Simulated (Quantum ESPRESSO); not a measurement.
# In₂CdTe₄ seen along its three axes

In₂CdTe₄ (space group I4̄, No. 82), a = 6.379 Å and c = 12.635 Å. This is the relaxed structure, by PBE in Quantum ESPRESSO.

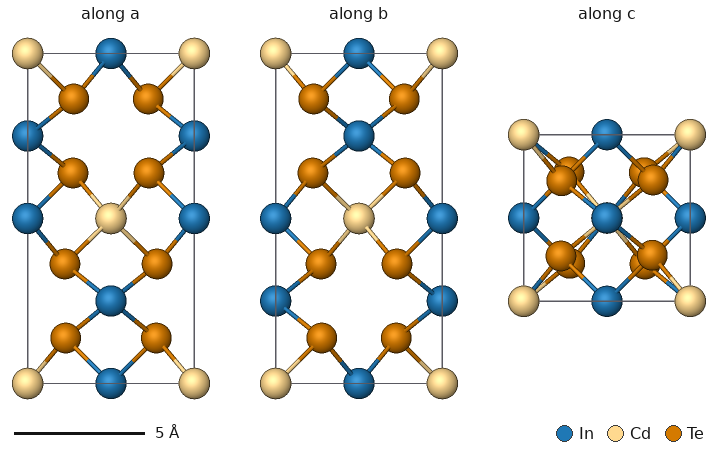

Down c the outline of the cell is a square, 6.38 Å on a side. The other two views show the cell's height c = 12.64 Å.

Atoms that lie behind one another merge in such a view: the 27 balls drawn show at 20 places down a, 20 places down b and 17 places down c.

The run (Quantum ESPRESSO's pw.x, cell relaxation, PBE, CdIn2Te4, 7 atoms, k-mesh 4×4×4, cutoff 612.3 eV) took 7.5 min on 4 MPI ranks of Arm Neoverse V2, shared host.

[This study's Quantum ESPRESSO runs used version 7.5.]
